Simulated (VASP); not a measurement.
# Electronic density of states of CuAu

Tetraauricupride (CuAu) in the tetragonal space group P4/mmm, a = 2.800 Å and c = 3.670 Å. Calculated in VASP with the PBE functional (12 × 12 × 9 k-points). The curves are smoothed (Gaussian, σ = 0.1 eV). Projections count the spheres around the atoms, so they don't add up to the total; percentages are shares of the projected part. Zero is the Fermi level.

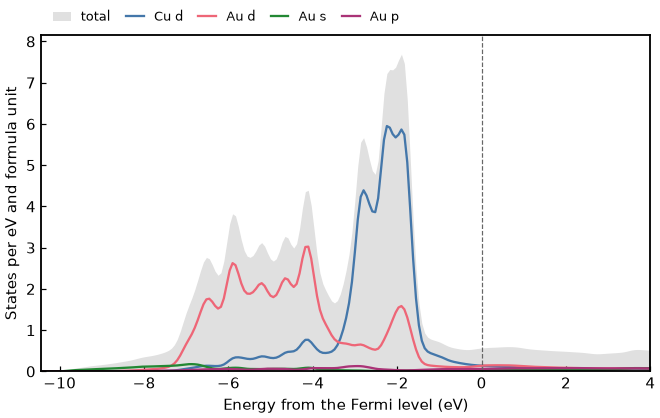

At the Fermi level the density of states is 0.57 states per eV and formula unit, a mix of Cu d (31 %), Au d (30 %) and Au p (13 %). The tallest filled peak in the plot stands near −1.9 eV and is mostly Cu d (79 %) with Au d (20 %).

PBE puts filled localised shells such as Au d too close to the Fermi level. Spin–orbit coupling is left out; it splits the Au d level in two, over 1 eV apart.

Cost of the run (VASP, SCF and DOS, PBE, CuAu, 2 atoms, k-mesh 12×12×9, cutoff 400 eV): 31 s of wall time on 2 MPI ranks of AMD EPYC 7R43 (Zen 3), shared host.
